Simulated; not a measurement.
# How the valence spectrum of 1T-PtS₂ monolayer stretched by 4 % changes with photon energy

1T-PtS₂ monolayer stretched by 4 %, with a = 3.685 Å in the plane. Calculated with the PBEsol functional (a plane-wave cutoff of 420 eV and 12 × 12 × 1 k-points). Each shell's density of states is weighted with its atomic cross section and its angular factor (linearly polarised light, analyser at 10°) and broadened (Gaussian of 0.45 eV, Lorentzian of 0.1 eV growing by 0.05 eV per eV of depth). Atoms further below the surface count less.

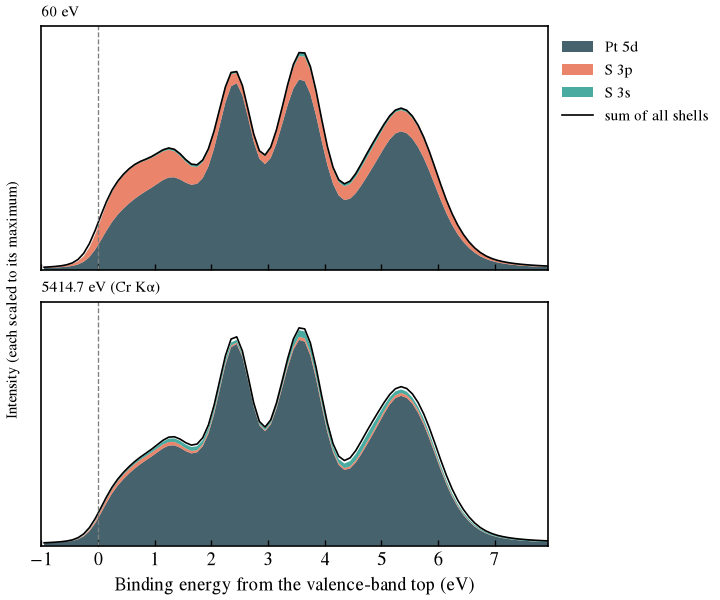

At 60 eV the plotted intensity is mainly Pt 5d (83 %) with S 3p (15 %). At 5414.7 eV the plotted intensity is nearly all Pt 5d (93 %). The share of Pt 5d grows the most on going to the higher photon energy. Between 60 and 5414.7 eV the cross section per electron falls by a factor of 52000 for S 3p and of 9800 for Pt 5d. Deeper filled states (mostly S 3s, near 12.9 eV) aren't shown.

Measured spectra hold satellites and a background too, and their peaks are shifted by self-energy effects. The run has no spin–orbit coupling, which matters for Pt.

The run (SCF, states at listed k-points and DOS, PBEsol, PtS2, 3 atoms, k-mesh 12×12×1, cutoff 420 eV) took 4.6 s on 4 threads of Arm Neoverse V1, shared host.
